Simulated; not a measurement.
# Si on Mo (100), part 4 of 4

Aim: for Mo, prepare the clean (100) slab, then find where and how strongly Si adsorbs.

DFT RPBE, scalar-relativistic, plane waves, PAW. The steps go on from the part before.

### Step 6. Si put at a hollow over Mo site

Contents of input.yaml:

```yaml
crystal:
  lattice:
    - [3.1747030192, 0.0, 0.0]
    - [0.0, 3.1747030192, 0.0]
    - [0.0, 0.0, 25.3494060383]
  atoms:
    - { symbol: Mo, position: [0.5, 0.5, 0.3353135765] }
    - { symbol: Mo, position: [0.0, 0.0, 0.3979324602] }
    - { symbol: Mo, position: [0.5, 0.5, 0.4589107963] }
    - { symbol: Mo, position: [0.0, 0.0, 0.5241558338] }
    - { symbol: Mo, position: [0.5, 0.5, 0.5791056643] }
    - { symbol: Si, position: [0.0, 0.0, 0.6351227559] }
basis:
  ecutwfc: 420
kpoints:
  mp_grid: { grid: [9, 9, 1] }
hamiltonian:
  xc: rpbe
scf:
  occupations: { method: gaussian, width: 0.1 }
output:
  forces: true
  eigenvalues: true
  write_density: true
  write_potential: true
  elf: true
  volumetric_format: npy
relax:
  adjacent_minimum: "off"
  f_tol: 0.03
  max_steps: 70
  constraints: [{ sites: [0, 1] }]
efield:
  axis: 3
  dipole_correction: true
```

Command:

```sh
> dft run input.yaml --threads 1 --pin off --max-ram 2560MiB --backend cpu --events-out ev --progress --plain --runs-dir out
```

The log of the run:

```text
Warning: RAYON_NUM_THREADS=1 ignored (pool sized by the plan → 1); use --threads N
Engine: dft, aarch64-unknown-linux-gnu
Pseudopotentials: kind: paw
Pseudopotential: Mo, paw, valence charge 14, recommended cutoff 420 eV (normal), Mo.paw
Pseudopotential: Si, paw, valence charge 4, recommended cutoff 420 eV (normal), Si.paw
Functional definition: RPBE
  parameter kappa = 0.804
  parameter beta = 0.06672455060314922
  exchange = rpbe_x(kappa = kappa, mu = beta*pi^2/3)
  correlation = pbe_c(beta = beta)
Crystal: 6 atoms, lattice volume = 255.490 Å³
Basis set: ecut = 420 eV, 5029 PW (Γ), exchange–correlation on 48×48×360 points (8 copies of the dense FFT grid, shifted against one another)
Bands: 45, of which v1, the nominal top of the filled ones, is band 37 counted from 1 (36 counted from 0)
Symmetry: 8 space group operations
Space group: P4mm (ITA 99), of the structure as read, at distance tolerance 6.3e-5 Å
k-points: 15 of 81
Non-local potential: Mo, projectors of the file, l = 0: 3, l = 1: 2, l = 2: 2, l = 3: 1
Non-local potential: Si, projectors of the file, l = 0: 2, l = 1: 2, l = 2: 2
PAW form: soft (Blöchl's): semilocal exchange-correlation on the pseudo side does not see the compensation charge
PAW frozen core: Mo, regenerated for the run's functional, and the local potential with it (the file was generated under x = pbe(κ = 0.804, μ = 0.2195149727645171), c = pbe(β = 0.06672455060314922))
PAW frozen core: Si, regenerated for the run's functional, and the local potential with it (the file was generated under x = pbe(κ = 0.804, μ = 0.2195149727645171), c = pbe(β = 0.06672455060314922))
PAW one-centre angular grid: Mo, 590 points (default); XC on 64 Gauss nodes
PAW one-centre angular grid: Si, 110 points (default); XC on 64 Gauss nodes
Initial density: superposition of atomic densities (neutral atoms: chi_scale 0, normalization atom), corrected by the library's trained network
Initial wavefunctions: pseudopotential atomic-orbital guess
Functional: x = rpbe, c = pbe(β = 0.06672455060314922)
SCF iter   1: F=—  HF=-25451.234900 eV  |F-HF|=—  |Δ(HF+E_count)|=         —  Δρ=7.61e-3  dr2=7.61e-1  ethr=1.77e-3  p=-0.031 e·Å  D=-2.21e-2 V/Å  ΔV_dip=0.56 eV  dr2_dipole=8.82e-4  V_vac-E_F(+/−)=4.52/3.96 eV  ⟨swp⟩=8.3  Hψ=3320  notcnv=0
efield: sawtooth ramp at fractional position 0.9352 (placed from the atoms, in the widest stretch of the axis that holds none; the zero of the levels goes with the place), width 0.1000; the density the first Hamiltonian is built on has a dipole p = -0.031 e·Å; the dipole correction subtracts the counter field D = -2.21e-2 V/Å, which shifts the + side's vacuum level by +0.56 eV against the − side's; the planar-averaged density in the ramp window peaks in size at 3.4e-5 e/Å³
preconditioner: auto → LDOS  [metal: Δε(μ)=0.029 eV  Ē_g=4.119 eV  σ=0.100 eV  W_gap=0.16  n_scr=52 (ndim 8)  ℏωp=13.5 eV  f_vac=0.557  D(μ)=6.72/eV (n_scr^D=44)  β→1.0]
SCF iter   2: F=—  HF=-25451.196574 eV  |F-HF|=—  |Δ(HF+E_count)|=   3.83e-2  Δρ=2.18e-3  dr2=2.87e-2  ethr=1.03e-3  p=-0.038 e·Å  D=-2.69e-2 V/Å  ΔV_dip=0.68 eV  dr2_dipole=1.16e-3  V_vac-E_F(+/−)=4.56/3.88 eV  ⟨swp⟩=2.0  Hψ=877  notcnv=0  defer=14
SCF iter   3: F=—  HF=-25451.198685 eV  |F-HF|=—  |Δ(HF+E_count)|=   2.11e-3  Δρ=1.28e-3  dr2=1.09e-2  ethr=3.88e-5  p=-0.038 e·Å  D=-2.67e-2 V/Å  ΔV_dip=0.68 eV  dr2_dipole=5.16e-4  V_vac-E_F(+/−)=4.55/3.87 eV  ⟨swp⟩=2.5  Hψ=1056  notcnv=0  defer=14
SCF iter   4: F=—  HF=-25451.198171 eV  |F-HF|=—  |Δ(HF+E_count)|=   5.14e-4  Δρ=4.12e-4  dr2=1.82e-3  ethr=1.47e-5  p=-0.038 e·Å  D=-2.70e-2 V/Å  ΔV_dip=0.68 eV  dr2_dipole=4.44e-4  V_vac-E_F(+/−)=4.54/3.86 eV  ⟨swp⟩=2.0  Hψ=860  notcnv=0  defer=8
SCF iter   5: F=—  HF=-25451.198168 eV  |F-HF|=—  |Δ(HF+E_count)|=   3.07e-6  Δρ=9.74e-5  dr2=2.32e-4  ethr=2.47e-6  p=-0.038 e·Å  D=-2.69e-2 V/Å  ΔV_dip=0.68 eV  dr2_dipole=1.02e-4  V_vac-E_F(+/−)=4.54/3.86 eV  ⟨swp⟩=2.0  Hψ=822  notcnv=0  defer=8
SCF iter   6: F=-25451.198174 eV  HF=-25451.198177 eV  |F-HF|=3.59e-6  |Δ(HF+E_count)|=   9.24e-6  Δρ=3.63e-5  dr2=5.93e-6  ethr=3.04e-8  p=-0.038 e·Å  D=-2.67e-2 V/Å  ΔV_dip=0.68 eV  dr2_dipole=3.31e-8  V_vac-E_F(+/−)=4.54/3.86 eV  ⟨swp⟩=20.0  Hψ=7279  notcnv=0
SCF 1 converged in 6 iterations: F = -25451.198174 eV  dr2 = 5.93e-6
relax step   1: F+E_penalty+E_count = -25451.19817363 eV  Δ(F+E_penalty+E_count) = +0.000e0 eV  max|allowed force component| = 1.992e0 eV/Å  Δτ_max = 0.0000 Å  (6 SCF iters, dr2 threshold 2.25e-5 eV, accepted)
[... 12 lines left out ...]
relax step   2: F+E_penalty+E_count = -25451.29965555 eV  Δ(F+E_penalty+E_count) = -1.015e-1 eV  max|allowed force component| = 1.200e0 eV/Å  Δτ_max = 0.1946 Å  (6 SCF iters, dr2 threshold 1.00e-4 eV, accepted)
[... 10 lines left out ...]
relax step   3: F+E_penalty+E_count = -25451.33018002 eV  Δ(F+E_penalty+E_count) = -3.052e-2 eV  max|allowed force component| = 1.056e0 eV/Å  Δτ_max = 0.1949 Å  (6 SCF iters, dr2 threshold 9.00e-5 eV, accepted)
[... 9 lines left out ...]
relax step   4: F+E_penalty+E_count = -25451.40445556 eV  Δ(F+E_penalty+E_count) = -7.428e-2 eV  max|allowed force component| = 2.198e-1 eV/Å  Δτ_max = 0.0674 Å  (5 SCF iters, dr2 threshold 1.00e-4 eV, accepted)
[... 9 lines left out ...]
relax step   5: F+E_penalty+E_count = -25451.40809083 eV  Δ(F+E_penalty+E_count) = -3.635e-3 eV  max|allowed force component| = 1.469e-2 eV/Å  Δτ_max = 0.0245 Å  (6 SCF iters, dr2 threshold 3.02e-6 eV, accepted)
[... 6 lines left out ...]
relax step   6: F+E_penalty+E_count = -25451.40809103 eV  Δ(F+E_penalty+E_count) = -2.016e-7 eV  max|allowed force component| = 1.478e-2 eV/Å  Δτ_max = 0.0000 Å  (2 SCF iters, accepted)
WARN: The input density's exchange-correlation potential varies sharply where the density is thin. Do not read a vacuum level from v_tot or v_xc, or from such a field of the output density. On a cell that repeats whose density bears no net charge and no dipole along the vacuum's axis use v_es (v_loc + v_h of the components); under efield.dipole_correction with no amplitude use v_es + v_field, which holds any external_charges[].barrier, or the levels of the report's work_function block, which leave it out; under a non-zero efield.amplitude the vacuum is tilted and has no level; on a cell that repeats and bears such a dipole with no correction it is tilted too, and efield.dipole_correction with no amplitude gives each side of its ramp a level where efield: is served; in a cell that repeats whose density bears a net charge (total_charge, or a fill off its count) it is curved and has none; of a slab under crystal.periodic whose density bears no net charge use v_es, which has a level on each side, short of where the two are joined; of another it falls or rises all the way out and has none; of a slab beside external_charges read slab_vacuum_level instead, which it has where they leave it neutral. The grid or the basis barely resolves most such structure, and the values can differ between equally converged runs; as a rule a tighter scf.convergence.dr2_threshold does not remove it. Where the density itself ripples (under the LDA too) a higher basis.ecutwfc lessens it. The files hold the spikes' plane waves up to the density's cutoff. Files: v_tot and the like, and their columns of v_z.tsv (output.write_potential); v_xc and the like, and their columns of v_comp_z.tsv (output.write_potential_components); where files of the output density stand in their place, no point of their own thin density is over the threshold below, and this is of outcome.potential() and, of a run that writes arrays (npy), the arrays of these names. Measured: with its Gaussian average of σ = 0.25 Å subtracted twice, the exchange-correlation potential is over 0.1 eV at 13 of the grid points where the equally averaged density (valence and model cores) is under 1e-3 e/Å³, and 0.113 eV at the most among them, at an averaged density of 5.9e-8 e/Å³. See output.write_potential in the manual, Limitations
SCF converged after 2 iterations
Free energy (F): -25451.408091 eV
Harris-Foulkes:  -25451.408091 eV  (|F-HF|=2.89e-8)
Internal energy: -25451.370318 eV  (E = F + TS)
E sigma→0 (E₀):  -25451.389205 eV
Entropy (-TS):   -0.037773 eV (-6.295 meV/atom)
Fermi energy:    4.503718 eV
Dipole field:    D = -0.020253 V/Å  (p = -0.028596 e·Å, saw-weighted, corrected)
Work function:   Φ+ = 4.3170 eV   Φ− = 3.8036 eV
Levels:          The Fermi level and band energies are counted from a zero that moves with the ramp; work functions are not
--- Per-component energies (eV) ---
  E_band       = -1424.765727
  E_kinetic    = 2237.884761
  E_local      = -97054.203559  (includes V_loc(G=0)·N_el)
  E_nonlocal   = 736.151075
  E_hartree    = 47279.773246
  E_xc         = -969.813409
  E_vxc        = -1185.963823  (∫ρ·V_xc dr)
  E_paw        = -16555.627602  (= ΣΔE_a)
  E_vpaw       = -717.590222  (= ΣTr[D̂ρ^β])
  E_aug_tail   = 0.000228  (compensation charges beyond the density's cutoff)
  E_efield     = 0.000290  (sawtooth field / dipole correction)
  E_vefield    = -0.601980  (∫n·V_field dr)
  E_ewald      = 38874.944049
  E_core_change = -0.479396  (= ΣΔE_core)
  E_smearing   = -0.037773  (= −TS)
  E_closure    = 0.000000  (closes the sum)
  Σ components = -25451.408091   (vs F -25451.408091, Δ=0.00e0)
--- Forces (eV/Å), atoms counted from 1 ---
  atom   1  Mo    -0.00000000     0.00000000     1.23977684
  atom   2  Mo     0.00000000     0.00000000    -1.22418960
  atom   3  Mo    -0.00000000     0.00000000     0.00212066
  atom   4  Mo     0.00000000     0.00000000    -0.01477976
  atom   5  Mo    -0.00000000     0.00000000     0.00400752
  atom   6  Si    -0.00000000     0.00000000    -0.00708907
  max |Σ_I F_I| component: 1.53e-4 eV/Å
--- Band table (eV; the first three rows and the last of 15) ---
  k-point 0: bands = ["-56.7217", "-56.5750", "-56.4197", "-56.3477", "-56.1851", "-30.9781", "-30.8850", "-30.8850", "-30.8132", "-30.6510", "-30.6510", "-30.6017", "-30.3737", "-30.3737", "-30.3410", "-30.1881", "-30.1881", "-30.1179", "-29.9891", "-29.9891", "-5.3211", "-1.7541", "-0.3869", "-0.3468", "-0.0906", "0.4737", "0.5557", "1.1275", "2.0456", "3.2068", "3.2068", "3.4622", "3.4622", "3.4916", "3.7693", "4.0505", "4.0505", "4.2876", "4.5162", "5.1997", "5.1997", "5.5038", "5.5203", "6.2755", "6.5631"]
[... 3 lines left out ...]
--- Relaxed structure (6 steps of the walk, 6 accepted, 0 SCFs on fresh bases) ---
  F+E_penalty+E_count = -25451.40809103 eV   max|allowed force component| = 1.478e-2 eV/Å
  atoms:
    - { symbol: Mo, position: [0.5, 0.5, 0.33531357650000004] }
    - { symbol: Mo, position: [0.0, 0.0, 0.39793246020000006] }
    - { symbol: Mo, position: [0.5, 0.5, 0.4590876844957867] }
    - { symbol: Mo, position: [-1.9526509947562076e-34, 0.0, 0.5224087039511114] }
    - { symbol: Mo, position: [0.5, 0.5, 0.585537987760085] }
    - { symbol: Si, position: [-2.4265954109591706e-34, 0.0, 0.632142966507248] }
```

It took 3.4 min on 1 thread of Arm Neoverse N1, shared host; peak memory 0.47 GiB.

Relaxation path:

```csv
step,E - E(step 1) (eV/cell),largest force component (eV/Å)
1,0.0000,1.9923
2,-0.1015,1.2003
3,-0.1320,1.0558
4,-0.2063,0.2198
5,-0.2099,0.0147
6,-0.2099,0.0148
```

Step 1 is the start.

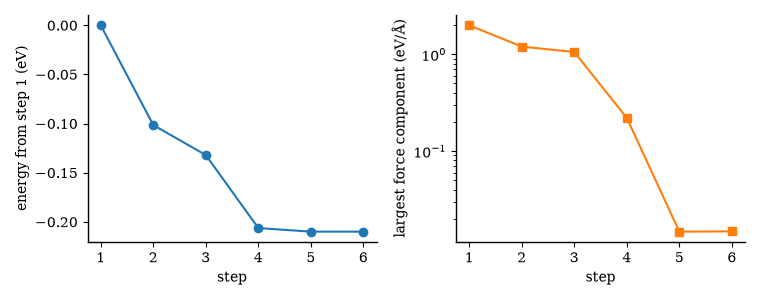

Energy and largest force along the relaxation.

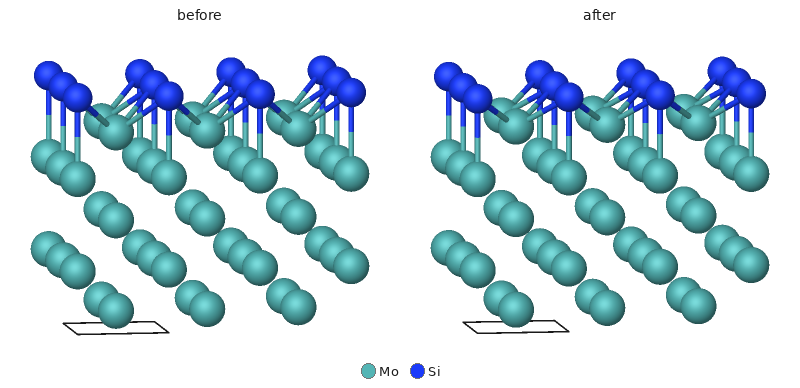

Before and after, at one scale.

This gives work function 4.32 eV (top face), 3.80 eV (bottom face); dipole along +c -0.029 e·Å per cell.

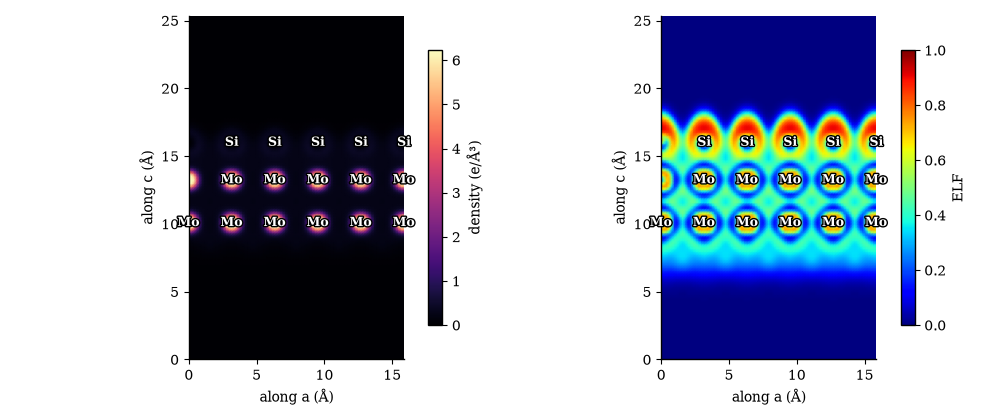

Density (left) and ELF (right) in a lattice plane of the grid's cell (edges 3.17 and 25.35 Å, at 0.000 of the third edge), which holds Mo and Si. Only atoms in the plane are labelled. Both are smooth fields of the valence electrons: close to the nuclei they are not physical.

The highest ELF values outside the cores: 0.90 beside Si, off the lines to its neighbours, 1.1 Å from Si; 0.50 between the atoms, 1.8 Å from Mo.

### Step 7. Si: energies by site

No run of the free adsorbate is at hand at this level, so energies count from the lowest end. Places are fractions of a and b; there is one adsorbate per 10.1 Å². Heights count from the highest slab atom, and bonded means within 1.25 times the sum of covalent radii.

```tsv
start	ends at	energy over the lowest (eV)	height (Å)	shortest contact (Å)	Δφ, top (eV)	Δ dipole (e·Å)
top (Mo) at (0.50, 0.50)	(0.50, 0.50), 1 bonded	1.97	2.44	Si–Mo 2.44	+1.31	-0.077
bridge (Mo-Mo) at (0.00, 0.50)	(0.00, 0.50), 2 bonded	1.31	1.98	Si–Mo 2.54	+1.26	-0.072
hollow over Mo at (0.00, 0.00)	(0.00, 0.00), 5 bonded	0.00	1.18	Si–Mo 2.54	+0.61	-0.035
```

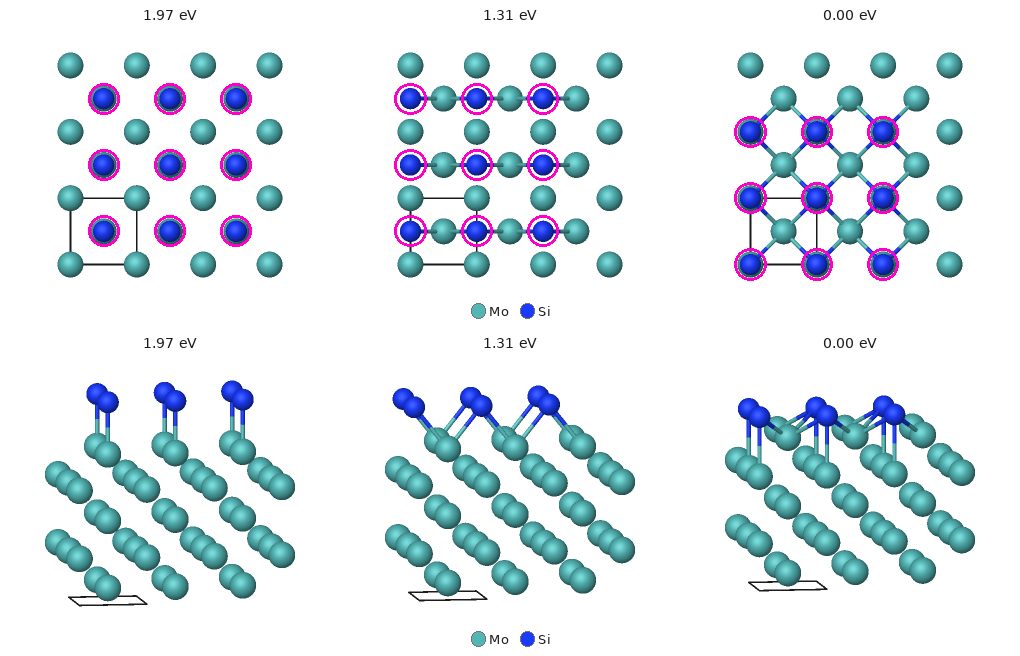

The relaxed ends in the table's order, from above (the anchoring atom ringed) and from the side. 3×3 surface cells are drawn (two deep in side views), with atoms on the cell's edges repeated; the outline under the slab is one cell, and the vacuum is left out.

### Step 8. Outcome

The summary covers parts 1 to 4.

```
                   quantity                                                 value
  clean slab: work function             3.70 eV (top face), 3.83 eV (bottom face)
clean slab: dipole along +c                                    0.007 e·Å per cell
             Si: lowest end  from the hollow over Mo start, 5 bonded, 1.18 Å high
```

In words: It raises the work function by 0.61 eV, as a dipole layer with its negative end outwards does. A start on a symmetric site keeps its symmetry, so an end may be a saddle point and not a minimum.
